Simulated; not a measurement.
## SiC (P6_3mc): V_C (site 1), q = 0

Wanted: the geometry of V_C (site 1) at charge 0 in SiC (P6_3mc), and the states that it brings. We take a cell of 108 host atoms with 1 C taken out.

Main program and level: unnamed code; plane-wave PAW DFT, r2SCAN and PBEsol; relaxation and single points of a defect supercell.

## Step 1: Set-up

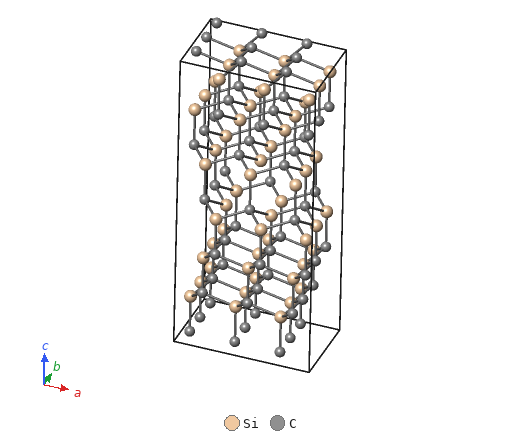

Start, viewed slightly off an axis; silicon light orange, carbon grey. Bonds to atoms that aren't drawn are left out. Some periodic images of atoms are drawn too.

The cell holds 107 atoms: 54 Si and 53 C. Cell: a = 9.236 Å, b = 9.236 Å, c = 15.108 Å, α = 90.0°, β = 90.0°, γ = 120.0°. It derives from SiC (space group P6_3mc). Nearest the centre at fractional (0.556, 0.444, 0.542): Si88 at 1.89 Å, Si53 at 1.89 Å, Si100 at 1.89 Å, Si51 at 1.89 Å, C47 at 3.08 Å, C94 at 3.08 Å, C106 at 3.08 Å, C11 at 3.08 Å.

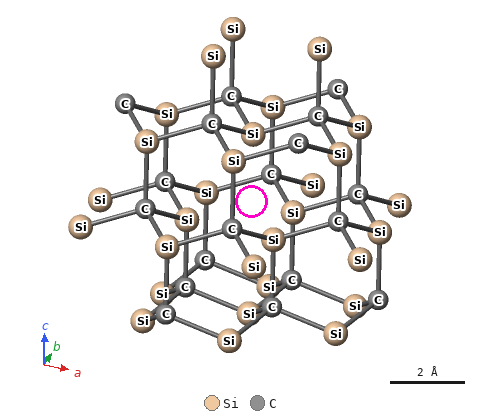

The atoms within 5 Å of the centre. A ring marks the centre wherever it is empty.

Screening for the image-charge correction: ε∞ = (7.09, 7.09, 7.35), ε0 = (10.43, 10.43, 10.95), computed on the host (DFPT, PBEsol, on the r2SCAN cell), and a cell off the functional's own equilibrium shifts the ionic part.

The cell's shortest repeat is 9.2 Å.

Spin is on, and the cell's moment is fixed at 2 μB.

## Step 2: Relaxation, r2SCAN

Each atom starts 0.05 Å or so off its site in a random direction: a symmetric start keeps its symmetry, and would miss off-centre moves and Jahn–Teller distortions. Forces are taken at one point at (¼, ¼, ¼). The moment is locked at 2 μB to get this spin state; other moments, where tried, are runs of their own.

The input, q0_M2.relax/input.yaml:

```yaml
crystal:
  lattice:
    - [3.07866498, 0.0, 0.0]
    - [-1.53933249, 2.66620208, 0.0]
    - [0.0, 0.0, 15.1078644]
  atoms:
    - { symbol: Si, position: [0.33333333, 0.66666667, 0.8329854] }
    - { symbol: Si, position: [0.66666667, 0.33333333, 0.3329854] }
    - { symbol: Si, position: [0.66666667, 0.33333333, 0.66650102] }
    - { symbol: Si, position: [0.33333333, 0.66666667, 0.16650102] }
    - { symbol: Si, position: [0.0, 0.0, 0.49972248] }
    - { symbol: Si, position: [0.0, 0.0, 0.99972248] }
    - { symbol: C, position: [0.0, 0.0, 0.87436694] }
    - { symbol: C, position: [0.0, 0.0, 0.37436694] }
    - { symbol: C, position: [0.33333333, 0.66666667, 0.70799668] }
    - { symbol: C, position: [0.66666667, 0.33333333, 0.20799668] }
    - { symbol: C, position: [0.66666667, 0.33333333, 0.54152848] }
    - { symbol: C, position: [0.33333333, 0.66666667, 0.04152848] }
  supercell: [3, 3, 1]
  defects: [{ vacancy: 58 }]
basis:
  ecutwfc: 500
  xc_grid: 2
hamiltonian:
  xc: r2scan
  pseudopotentials: { kind: paw, paw: { folder: soft_1 } }
kpoints:
  mp_grid: { grid: [1, 1, 1], shift: [0.25, 0.25, 0.25] }
magnetization:
  spin_polarized: true
  initial_magnetization: 2
  spin_locking: { lock_magnetization: hard }
scf:
  occupations: { method: fixed }
  max_iter: 60
output:
  forces: true
  charged_corrections:
    epsilon: [7.09, 7.09, 7.35]
    static_epsilon: [10.43, 10.43, 10.95]
relax:
  f_tol: 0.02
  max_steps: 80
  random_displacement: { amplitude: 0.05, seed: 7304 }
checkpoint:
  write: "../q0_M2.relax.run"
  compress: false
  write_wavefunctions: true
  write_every: 100000
```

Started as:

```console
$ dft run input.yaml --threads 4 --pin off --max-ram 15073MiB --backend cpu --events-out ev --progress --plain --runs-dir out
```

Numbers of over 12 decimals in the logs are rounded to 6 here.

The log of the run:

```text
[... repeated set-up lines and file paths are left out, and long positions are rounded to six places ...]
Warning: This run holds its total moment fixed (magnetization.spin_locking.lock_magnetization: hard) and mixes its density by anderson or broyden (scf.mixing.algorithm, typed or taken by auto). [...]
Engine: dft, aarch64-unknown-linux-gnu
Pseudopotentials: kind: paw
Pseudopotential: Si, paw, valence charge 4, recommended cutoff 500 eV (meta_gga), soft_1/Si.paw
Pseudopotential: C, paw, valence charge 4, recommended cutoff 500 eV (meta_gga), soft_1/C.paw
Functional definition: r2SCAN
  parameter k0 = 0.174
  parameter k1 = 0.065
  parameter a1 = 4.9479
  exchange = r2scan_x(k0 = k0, k1 = k1, a1 = a1)
  correlation = r2scan_c
Crystal: 107 atoms, lattice volume = 1116.095 Å³
Basis set: ecut = 500 eV, 28399 PW (Γ), exchange–correlation on 144×144×240 points (8 copies of the dense FFT grid, shifted against one another)
Bands: 322, of which v1, the nominal top of the filled ones, is band 214 counted from 1 (213 counted from 0)
Symmetry: 1 space group operations
k-points: 1
Non-local potential: Si, projectors of the file, l = 0: 2, l = 1: 2, l = 2: 1
Non-local potential: C, projectors of the file, l = 0: 2, l = 1: 2, l = 2: 1
PAW form: soft (Blöchl's): semilocal exchange-correlation on the pseudo side does not see the compensation charge
PAW frozen core: Si, regenerated for the run's functional (the file was generated under x = pbe(κ = 0.804, μ = 0.219515), c = pbe(β = 0.066725))
PAW frozen core: C, regenerated for the run's functional (the file was generated under x = pbe(κ = 0.804, μ = 0.219515), c = pbe(β = 0.066725))
PAW one-centre angular grid: Si, 302 points (default); XC on 160 Gauss nodes
PAW one-centre angular grid: C, 302 points (default); XC on 219 of its mesh's 2255 points in the sphere
Initial density: superposition of atomic densities (chi_scale 0.1, normalization cell)
Starting moments: Σ|m| = 2 μB on 107 of 107 sites
Initial wavefunctions: pseudopotential atomic-orbital guess
Functional: x = r2scan, c = r2scan; τ floored in thin density (d = 2e-4 eV/Å³)
SCF iter   1: F=—  HF=-47947.697761 eV  |F-HF|=—  |Δ(HF+E_count)|=         —  Δρ=7.20e-2 (↑7.10e-2 ↓7.20e-2)  dr2=2.86e2  dr2_τ=7.37e0  dr2_m=8.72e-2  M=2.000 μB ∫|m|=2.002 μB  β_m=1.20  ethr=3.10e-3  ⟨swp⟩=5.0  Hψ=2208  notcnv=0  defer=208
preconditioner: auto → Resta (q_TF=auto, 2.325 Å⁻¹)  ε∞=3.8  [insulator: Δε(μ)=0.192 eV  Ē_g=13.667 eV  n_scr=244 (ndim 8)  ℏωp=23.0 eV  f_vac=0.000  ε∞_Penn≈3.8]
spin=Collinear: Resta preconditioning applied to the charge; magnetization (m = ρ↑ − ρ↓) channel mixes plain (no charge-response kernel on spin).
SCF iter   2: F=—  HF=-47891.748159 eV  |F-HF|=—  |Δ(HF+E_count)|=    5.59e1  Δρ=4.14e-2 (↑4.14e-2 ↓4.13e-2)  dr2=9.20e1  dr2_τ=3.87e-1  dr2_m=6.75e-3  M=2.000 μB ∫|m|=2.125 μB  β_m=1.20  ethr=3.10e-3  ⟨swp⟩=3.0  Hψ=1106  notcnv=0  defer=210  κ⁻¹=1.0e0(r=1)
SCF iter   3: F=—  HF=-47874.674364 eV  |F-HF|=—  |Δ(HF+E_count)|=    1.71e1  Δρ=1.57e-2 (↑1.57e-2 ↓1.57e-2)  dr2=7.70e0  dr2_τ=3.42e-2  dr2_m=1.87e-3  M=2.000 μB ∫|m|=2.259 μB  β_m=1.20  ethr=3.10e-3  ⟨swp⟩=3.0  Hψ=997  notcnv=0  defer=210  κ⁻¹=6.1e-2(r=2)
SCF iter   4: F=—  HF=-47875.439516 eV  |F-HF|=—  |Δ(HF+E_count)|=   7.65e-1  Δρ=1.03e-2 (↑1.03e-2 ↓1.03e-2)  dr2=2.74e0  dr2_τ=1.45e-2  dr2_m=1.60e-4  M=2.000 μB ∫|m|=2.236 μB  β_m=1.20  ethr=1.80e-3  ⟨swp⟩=3.0  Hψ=987  notcnv=0  defer=212  κ⁻¹=3.5e-3(r=3)
SCF iter   5: F=—  HF=-47875.906816 eV  |F-HF|=—  |Δ(HF+E_count)|=   4.67e-1  Δρ=1.17e-3 (↑1.17e-3 ↓1.12e-3)  dr2=4.58e-2  dr2_τ=7.31e-4  dr2_m=3.57e-4  M=2.000 μB ∫|m|=2.185 μB  β_m=1.20  ethr=6.41e-4  ⟨swp⟩=3.0  Hψ=876  notcnv=0  defer=210  κ⁻¹=7.9e-5(r=4)
SCF iter   6: F=—  HF=-47875.911610 eV  |F-HF|=—  |Δ(HF+E_count)|=   4.79e-3  Δρ=6.85e-4 (↑6.55e-4 ↓6.85e-4)  dr2=1.54e-2  dr2_τ=8.90e-5  dr2_m=4.32e-5  M=2.000 μB ∫|m|=2.190 μB  β_m=1.20  ethr=1.07e-5  ⟨swp⟩=3.0  Hψ=880  notcnv=0  defer=212  κ⁻¹=4.0e-5(r=5)
SCF iter   7: F=—  HF=-47875.914325 eV  |F-HF|=—  |Δ(HF+E_count)|=   2.72e-3  Δρ=3.10e-4 (↑3.10e-4 ↓3.06e-4)  dr2=2.38e-3  dr2_τ=1.41e-5  dr2_m=2.30e-5  M=2.000 μB ∫|m|=2.193 μB  β_m=1.20  ethr=3.59e-6  ⟨swp⟩=3.0  Hψ=771  notcnv=0  defer=212  κ⁻¹=5.5e-6(r=6)
SCF iter   8: F=—  HF=-47875.914760 eV  |F-HF|=—  |Δ(HF+E_count)|=   4.35e-4  Δρ=1.54e-4 (↑1.45e-4 ↓1.54e-4)  dr2=6.80e-4  dr2_τ=3.67e-6  dr2_m=4.27e-6  M=2.000 μB ∫|m|=2.188 μB  β_m=1.20  ethr=5.57e-7  ⟨swp⟩=2.0  Hψ=868  notcnv=0  defer=212  κ⁻¹=2.5e-6(r=7)
SCF iter   9: F=—  HF=-47875.915072 eV  |F-HF|=—  |Δ(HF+E_count)|=   3.12e-4  Δρ=3.42e-5 (↑3.32e-5 ↓3.42e-5)  dr2=4.02e-5  dr2_τ=2.16e-7  dr2_m=2.20e-6  M=2.000 μB ∫|m|=2.187 μB  β_m=1.20  ethr=1.59e-7  ⟨swp⟩=2.0  Hψ=865  notcnv=0  defer=212  κ⁻¹=2.7e-7(r=8)
SCF iter  10: F=—  HF=-47875.915091 eV  |F-HF|=—  |Δ(HF+E_count)|=   1.94e-5  Δρ=1.97e-5 (↑1.97e-5 ↓1.78e-5)  dr2=1.45e-5  dr2_τ=5.81e-8  dr2_m=3.63e-7  M=2.000 μB ∫|m|=2.188 μB  β_m=1.20  ethr=2.34e-9  ⟨swp⟩=4.5  Hψ=1832  notcnv=0  κ⁻¹=1.2e-7(r=8)
SCF iter  11: F=—  HF=-47875.915090 eV  |F-HF|=—  |Δ(HF+E_count)|=   1.49e-6  Δρ=1.09e-5 (↑1.09e-5 ↓9.93e-6)  dr2=4.98e-6  dr2_τ=1.62e-8  dr2_m=5.73e-8  M=2.000 μB ∫|m|=2.188 μB  β_m=1.20  ethr=2.34e-9  ⟨swp⟩=4.5  Hψ=1831  notcnv=0  κ⁻¹=4.2e-7(r=8)
SCF iter  12: F=-47875.915090 eV  HF=-47875.915090 eV  |F-HF|=2.33e-7  |Δ(HF+E_count)|=   3.83e-7  Δρ=5.43e-6 (↑4.52e-6 ↓5.43e-6)  dr2=8.38e-7  dr2_τ=4.20e-9  dr2_m=3.58e-8  M=2.000 μB ∫|m|=2.188 μB  ethr=1.16e-9  ⟨swp⟩=4.0  Hψ=1649  notcnv=0
SCF 1 converged in 12 iterations: F = -47875.915090 eV  dr2 = 8.38e-7
  greatest PAW one-centre occupation: 0.674 electrons in one spin orbital (limit 2), on the C atom at site 90 (counted from 0), in its partial waves of l = 0
relax step   1: F+E_penalty+E_count = -47875.91508980 eV  Δ(F+E_penalty+E_count) = +0.000e0 eV  max|allowed force component| = 2.189e0 eV/Å  Δτ_max = 0.0000 Å  (12 SCF iters, dr2 threshold 1.00e-5 eV, accepted)
[... the SCF cycles and remarks between the steps are left out from here to the last step ...]
relax step   2: F+E_penalty+E_count = -47878.59938286 eV  Δ(F+E_penalty+E_count) = -2.684e0 eV  max|allowed force component| = 1.273e0 eV/Å  Δτ_max = 0.0982 Å  (8 SCF iters, dr2 threshold 1.00e-4 eV, accepted)
relax step   3: F+E_penalty+E_count = -47879.33332679 eV  Δ(F+E_penalty+E_count) = -7.339e-1 eV  max|allowed force component| = 2.393e-1 eV/Å  Δτ_max = 0.0376 Å  (7 SCF iters, dr2 threshold 1.00e-4 eV, accepted)
relax step   4: F+E_penalty+E_count = -47879.25460091 eV  Δ(F+E_penalty+E_count) = +7.873e-2 eV  max|allowed force component| = 8.077e-1 eV/Å  Δτ_max = 0.1192 Å  (10 SCF iters, dr2 threshold 3.58e-6 eV, rejected (line search))
relax step   5: F+E_penalty+E_count = -47879.37113853 eV  Δ(F+E_penalty+E_count) = -3.781e-2 eV  max|allowed force component| = 3.482e-2 eV/Å  Δτ_max = 0.0211 Å  (12 SCF iters, accepted)
relax step   6: F+E_penalty+E_count = -47879.37193708 eV  Δ(F+E_penalty+E_count) = -7.986e-4 eV  max|allowed force component| = 2.157e-2 eV/Å  Δτ_max = 0.0039 Å  (8 SCF iters, accepted)
SCF iter   1: F=—  HF=-47879.372512 eV  |F-HF|=—  |Δ(HF+E_count)|=         —  Δρ=5.53e-5 (↑5.53e-5 ↓4.42e-5)  dr2=9.17e-5  dr2_τ=1.63e-5  dr2_m=4.74e-6  M=2.000 μB ∫|m|=2.195 μB  β_m=1.20  ethr=3.89e-7  ⟨swp⟩=5.0  Hψ=1219  notcnv=0  defer=212
SCF iter   2: F=—  HF=-47879.372105 eV  |F-HF|=—  |Δ(HF+E_count)|=   4.07e-4  Δρ=3.97e-5 (↑3.97e-5 ↓3.29e-5)  dr2=5.40e-5  dr2_τ=7.21e-8  dr2_m=7.40e-7  M=2.000 μB ∫|m|=2.195 μB  β_m=1.20  ethr=2.14e-8  ⟨swp⟩=2.0  Hψ=1019  notcnv=0  defer=203  κ⁻¹=1.0e0(r=1)
SCF iter   3: F=—  HF=-47879.372101 eV  |F-HF|=—  |Δ(HF+E_count)|=   4.20e-6  Δρ=2.03e-5 (↑2.01e-5 ↓2.03e-5)  dr2=1.60e-5  dr2_τ=2.80e-8  dr2_m=2.79e-8  M=2.000 μB ∫|m|=2.195 μB  β_m=1.20  ethr=1.26e-8  ⟨swp⟩=2.5  Hψ=812  notcnv=0  defer=203  κ⁻¹=2.7e-1(r=2)
SCF iter   4: F=—  HF=-47879.372100 eV  |F-HF|=—  |Δ(HF+E_count)|=   7.01e-7  Δρ=1.03e-5 (↑6.07e-6 ↓1.03e-5)  dr2=2.29e-6  dr2_τ=5.95e-9  dr2_m=1.32e-7  M=2.000 μB ∫|m|=2.195 μB  β_m=1.20  ethr=3.75e-9  ⟨swp⟩=2.0  Hψ=764  notcnv=0  defer=203  κ⁻¹=2.3e-2(r=3)
SCF iter   5: F=—  HF=-47879.372102 eV  |F-HF|=—  |Δ(HF+E_count)|=   2.26e-6  Δρ=3.22e-6 (↑3.03e-6 ↓3.22e-6)  dr2=4.84e-7  dr2_τ=1.28e-9  dr2_m=5.89e-9  M=2.000 μB ∫|m|=2.195 μB  β_m=1.20  ethr=5.36e-10  ⟨swp⟩=3.0  Hψ=1037  notcnv=0  defer=203  κ⁻¹=3.1e-3(r=4)
SCF iter   6: F=—  HF=-47879.372102 eV  |F-HF|=—  |Δ(HF+E_count)|=   8.86e-8  Δρ=1.46e-6 (↑1.45e-6 ↓1.46e-6)  dr2=8.77e-8  dr2_τ=2.39e-10  dr2_m=2.33e-9  M=2.000 μB ∫|m|=2.195 μB  β_m=1.20  ethr=2.34e-11  ⟨swp⟩=3.0  Hψ=1995  notcnv=0  κ⁻¹=1.5e-3(r=5)
SCF iter   7: F=-47879.372102 eV  HF=-47879.372102 eV  |F-HF|=6.21e-9  |Δ(HF+E_count)|=   2.67e-8  Δρ=7.38e-7 (↑7.38e-7 ↓6.75e-7)  dr2=1.52e-8  dr2_τ=6.28e-11  dr2_m=5.42e-10  M=2.000 μB ∫|m|=2.195 μB  ethr=2.05e-11  ⟨swp⟩=4.0  Hψ=1407  notcnv=0
SCF 7 converged in 7 iterations: F = -47879.372102 eV  dr2 = 1.52e-8
relax step   7: F+E_penalty+E_count = -47879.37210221 eV  Δ(F+E_penalty+E_count) = -1.651e-4 eV  max|allowed force component| = 1.053e-2 eV/Å  Δτ_max = 0.0032 Å  (7 SCF iters, accepted)
NSCF: frozen V_eff on 1 k-points
the band table was solved once a step of the walk had ended and its energy, with any forces and stress, was formed, with the checks that follow a solve (3486 applications of the Hamiltonian). They found nothing against the state; [...]
iter 1 solved again at ethr=3.54e-12 eV; its pass at ethr=3.10e-3 eV (dr2=1.52e-8 eV) is discarded
SCF iter   1: F=—  HF=-47879.372102 eV  |F-HF|=—  |Δ(HF+E_count)|=         —  Δρ=7.38e-7 (↑7.38e-7 ↓6.75e-7)  dr2=1.51e-8  dr2_τ=6.27e-11  dr2_m=5.40e-10  M=2.000 μB ∫|m|=2.195 μB  β_m=1.20  ethr=3.54e-12  ⟨swp⟩=1.0  Hψ=1792  notcnv=0
SCF iter   2: F=-47879.372102 eV  HF=-47879.372102 eV  |F-HF|=3.03e-9  |Δ(HF+E_count)|=   6.35e-9  Δρ=5.23e-7 (↑5.23e-7 ↓4.95e-7)  dr2=8.60e-9  dr2_τ=3.13e-11  dr2_m=7.10e-11  M=2.000 μB ∫|m|=2.195 μB  ethr=3.54e-12  ⟨swp⟩=3.0  Hψ=1398  notcnv=0
SCF 8 converged in 2 iterations: F = -47879.372102 eV  dr2 = 8.60e-9
NSCF: frozen V_eff on 1 k-points
the band table was solved once a step of the walk had ended and its energy, with any forces and stress, was formed, with the checks that follow a solve (2087 applications of the Hamiltonian). They found nothing against the state; [...]
SCF converged after 2 iterations
Stability not checked: this state was not tested for a lower state beside it, because the mixer in use, unlike msr1, does not test its closes by its own steps (another_mixer; see scf.mixing.algorithm and scf.lower_state_search)
Magnetization: 2.0000 μB (215.0000 up, 213.0000 down)
Absolute magnetization: 2.2007 μB (∫|ρ↑−ρ↓|, with the PAW one-centre terms)
Spin contamination: 0.0163 ħ² per cell (⟨S²⟩ above its minimum at these occupations)
Per-site moments (μB) at R_I (Å): [(9.48772036093964e-6, 0.776091), (0.000870779, 0.775100), (0.000967171, 0.774574), [... 104 left out ...]
Free energy (F): -47879.372102 eV
Harris-Foulkes:  -47879.372102 eV  (|F-HF|=3.03e-9)
Internal energy: -47879.372102 eV  (E = F + TS)
E sigma→0 (E₀):  -47879.372102 eV
Fermi energy:    10.748100 (↑ 10.748100, ↓ 8.977742) eV
--- Per-component energies (eV) ---
  E_band       = 1333.374525
  E_kinetic    = 7109.659318
  E_local      = -5183.940096  (includes V_loc(G=0)·N_el)
  E_nonlocal   = 2356.004362
  E_hartree    = 1773.373204
  E_xc         = -5426.464816
  E_vxc        = -6291.750753  (∫ρ·V_xc dr)
  E_paw        = -33371.774948  (= ΣΔE_a)
  E_vpaw       = -495.858418  (= ΣTr[D̂ρ^β])
  E_aug_tail   = 0.000800  (compensation charges beyond the density's cutoff)
  E_vtau       = 292.512831  (kinetic-family band-sum trace: ∫τ·v_τ [+ j·A + Jᵃ·Aᵃ] dr)
  E_ewald      = -15130.789523
  E_core_change = -5.440403  (= ΣΔE_core)
  E_smearing   = -0.000000  (= −TS)
  E_closure    = 0.000000  (closes the sum)
  Σ components = -47879.372102   (vs F -47879.372102, Δ=0.00e0)
--- Forces (eV/Å), atoms counted from 1 ---
  atom   1  Si    -0.00057554    -0.00194500     0.00044591
  atom   2  Si    -0.00219673    -0.00247791     0.00002404
  [... 8 atoms left out ...]
  atom  11  C      0.00442569     0.00200352    -0.00333340
  [... 11 atoms left out ...]
  atom  23  C      0.00039908    -0.00372703    -0.00349179
  [... 23 atoms left out ...]
  atom  47  C      0.00140662     0.00187583    -0.00461573
  [... 3 atoms left out ...]
  atom  51  Si    -0.00490627    -0.00058753    -0.00881741
  [... 1 atom left out ...]
  atom  53  Si    -0.00347375     0.00379366     0.00846454
  [... 16 atoms left out ...]
  atom  70  C      0.00299013     0.00186827    -0.00443683
  [... 17 atoms left out ...]
  atom  88  Si     0.01056860    -0.01052174     0.00259947
  [... 5 atoms left out ...]
  atom  94  C     -0.00370329    -0.00077143    -0.00395438
  [... 5 atoms left out ...]
  atom 100  Si    -0.00919396     0.00943079     0.00500341
  [... 5 atoms left out ...]
  atom 106  C      0.00030980    -0.00500476    -0.00142223
  [... 1 atom left out ...]
  max |Σ_I F_I| component: 5.42e-2 eV/Å
--- Band table (eV) ---
  k-point 0 ↑: bands = ["-6.4886", "-6.2139", "-6.0189", "-5.9763", [... 314 left out ...] "17.9846", "17.9983", "18.0556", "18.0827"]
  k-point 0 ↓: bands = ["-6.4746", "-6.1965", "-6.0079", "-5.9595", [... 314 left out ...] "18.0139", "18.0347", "18.0751", "18.1130"]
--- Relaxed structure (7 steps of the walk, 6 accepted, 0 SCFs on fresh bases) ---
  F+E_penalty+E_count = -47879.37210221 eV   max|allowed force component| = 1.053e-2 eV/Å
  atoms:
    - { symbol: Si, position: [0.111097, 0.221743, 0.832663] }
    - { symbol: Si, position: [0.222762, 0.110286, 0.333446] }
    [... 8 atoms left out ...]
    - { symbol: C, position: [0.219581, 0.106370, 0.541727] }
    [... 11 atoms left out ...]
    - { symbol: C, position: [0.223739, 0.443425, 0.541876] }
    [... 23 atoms left out ...]
    - { symbol: C, position: [0.555417, 0.112521, 0.540757] }
    [... 3 atoms left out ...]
    - { symbol: Si, position: [0.550363, 0.450609, 0.663249] }
    [... 1 atom left out ...]
    - { symbol: Si, position: [0.335452, 0.327759, 0.503201] }
    [... 16 atoms left out ...]
    - { symbol: C, position: [0.556180, 0.775413, 0.541905] }
    [... 17 atoms left out ...]
    - { symbol: Si, position: [0.665005, 0.335803, 0.495021] }
    [... 5 atoms left out ...]
    - { symbol: C, position: [0.887731, 0.444402, 0.540866] }
    [... 5 atoms left out ...]
    - { symbol: Si, position: [0.671336, 0.662254, 0.503770] }
    [... 5 atoms left out ...]
    - { symbol: C, position: [0.893080, 0.779682, 0.541796] }
    [... 1 atom left out ...]
```

The job ended after 8 min (4 threads of Arm Neoverse V2, shared host; peak memory 5.2 GiB; 31 min of CPU time).

(Part 1 of 3 ends here.)

[Logs are printed without paths, hosts, clocks, repeated set-up lines and the standing remarks that a program may print on its own settings, such as how far it seeks lower states.]

[Hosts, paths, dates, database ids (printed as entryN), source tags and the programs' standing remarks are cut or masked in the printed files.]

[A defect's name tells the site on which it was built; relaxed atoms can leave that site.]

[For some hosts the program warned that the k-mesh of the response run may be too coarse for force constants and the static dielectric constant; such warnings are not shown here.]
